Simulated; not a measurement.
# Relaxation around S on the O site in La₂O₃

S on the O site in La₂O₃, a crystal with space group P3̄m1: charge state −1, in a supercell of 90 atoms whose total spin moment was set to 1 μB. The atoms were relaxed with PBEsol.

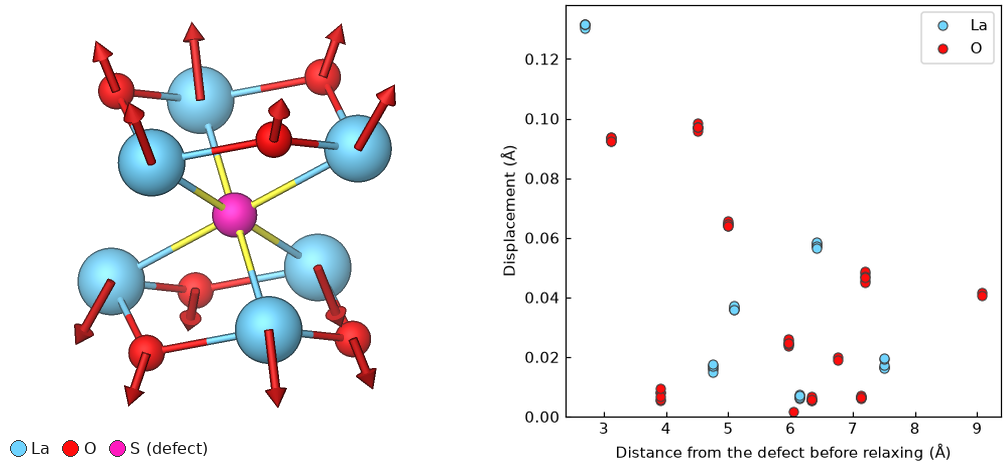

Left: the surroundings of the defect before relaxing, with arrows 11 times as long as the displacements. Right: how far each other atom moves.

The nearest neighbours of the S atom are six La. Their distance from it grows from 2.70 to 2.81 Å on average. The largest displacement of another atom is 0.13 Å; beyond 5.9 Å, half the shortest distance between a defect and its periodic image, no atom moves by more than 0.06 Å.

Cost of the run (relaxation of atoms, PBEsol, spin-polarised, La36SO53, 90 atoms, charge -1, k-mesh 1×1×1, cutoff 420 eV): 3.5 min of wall time on 8 threads of Intel Xeon 6975P-C (Granite Rapids), shared host.
